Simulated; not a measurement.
# Atoms in CaGa₄O₇

CaGa₄O₇ (space group C2/c, No. 15); a = 13.110 Å, b = 9.124 Å, c = 5.614 Å and β = 104.8°. The picture shows the structure after relaxing cell and atoms with PBEsol.

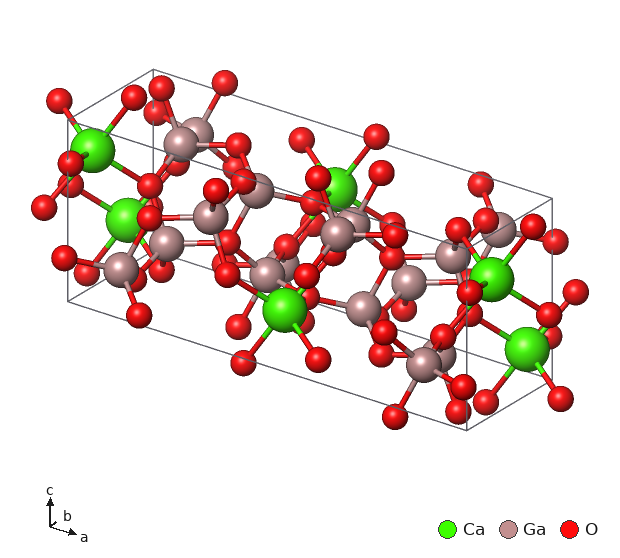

Thin lines mark the conventional cell. Atoms beyond the cell are drawn where they complete the neighbours of those inside.

## Exercises

1. By how many O atoms is Ca surrounded, and in which shape?
2. How many O atoms surround each Ga, and how are they arranged?

## Answers

1. Five O, at the corners of a distorted trigonal bipyramid, 2.29–2.33 Å away.
2. Four O, at the corners of a distorted tetrahedron, 1.81–1.89 Å away.

Whether CaGa₄O₇ takes this structure at room conditions isn't tested here.

The run (cell relaxation, PBEsol, CaGa4O7, 24 atoms, k-mesh 4×4×5, cutoff 420 eV) took 63 s on 4 threads of Intel Xeon Platinum 8559C (Emerald Rapids), shared host.
